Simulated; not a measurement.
# CdSe: gap against strain, [110]

CdSe (space group F4̄3m, No. 216); a = 6.086 Å. The crystal was stretched or squeezed along [110] and left free in the directions perpendicular to that; bands by Quantum ESPRESSO with PBEsol. The gap is that between the band edges, searched over the whole zone.

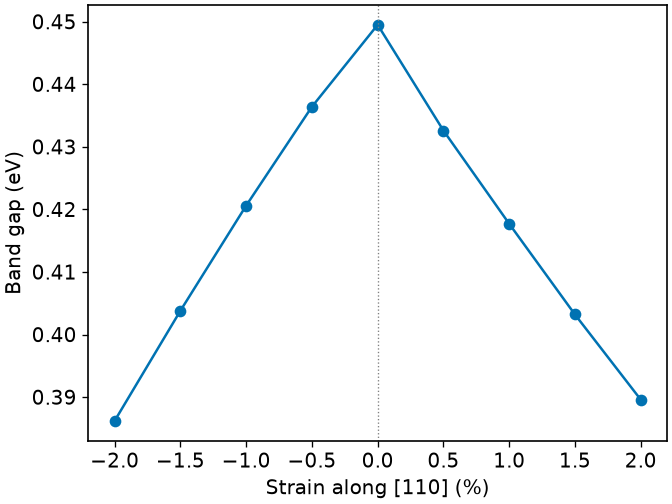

Strain of either sign narrows the gap from its 0.45 eV at rest: compression by 26 meV per percent, stretching by 34 meV per percent, taken from the steps next to rest. Band edges that are degenerate in the cubic crystal split under strain of either sign, which is why the gap has a peak at rest. Gaps from PBEsol tend to fall short of measured ones. The runs have no spin–orbit coupling. CdSe usually takes another structure.

Unless a measurement is named, the values are calculated.

Measured cost of this study's runs, whether or not they are used above (Quantum ESPRESSO's pw.x, PBEsol, CdSe, 2 atoms, cutoff 40 Ry), all on 4 MPI ranks of Intel Xeon Platinum 8488C (Sapphire Rapids), shared host:

| run | k-mesh | dense mesh | runs | wall time |
| --- | --- | --- | --- | --- |
| SCF | 6×6×6 | – | 1 | 3.8 s |
| cell relaxation | 8×8×8 | – | 1 | 24 s |
| SCF | 8×8×8 | – | 2 | 6.2 to 6.8 s each |
| relaxation of atoms | 8×8×8 | – | 20 | 12 to 58 s each |
| states at fixed density | 8×8×8 | 8×8×8 | 9 | 11 to 20 s each |
| bands at fixed density | – | – | 18 | 11 to 20 s each |

Each time is that of one step. Some steps read the files of earlier runs, which need not all be listed here.

[This study's Quantum ESPRESSO runs used version 7.5.]
